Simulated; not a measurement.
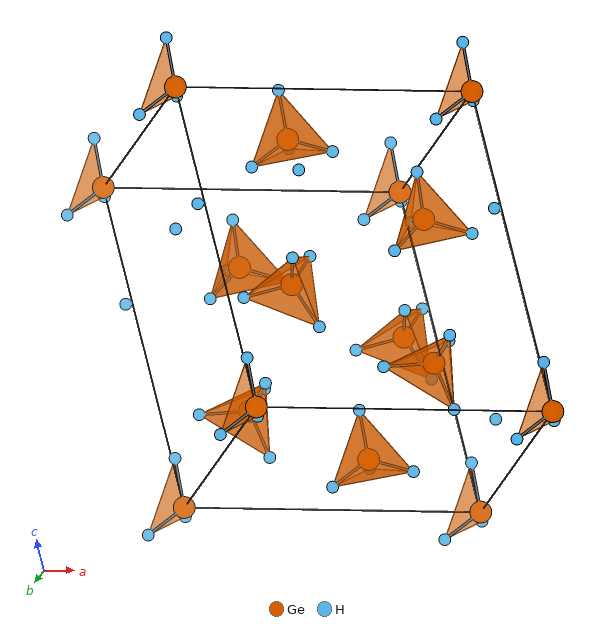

A polyhedral rendering, viewed from a general direction. The wireframe shows the cell (the run's own, in a reduced setting). A few atoms beyond the faces are included.

The compound is Ge8H31. There is no symmetry operation other than the lattice translations (P1). It has 39 atoms to the cell (8 Ge, 31 H). Each H atom is coordinated by one Ge. The bonds build separate GeH3 and GeH4 groups.

Origin of the cell: a structure listed in the Materials Project, repeated into a supercell with a point defect put in. Earlier steps of the study may have refined or changed the cell and positions. It was the input of a calculation with the program.

At this level of theory the cell isn't at rest (forces up to 2.2 eV/Å), so its distances can differ from those at equilibrium, the more so the softer the solid.

The run behind this (39 atoms in its input) took 4.2 min (wall time) on one thread of Arm Neoverse V1, with a peak memory of 1.3 GiB. The host was shared, so the time is rough. The program was a development build.
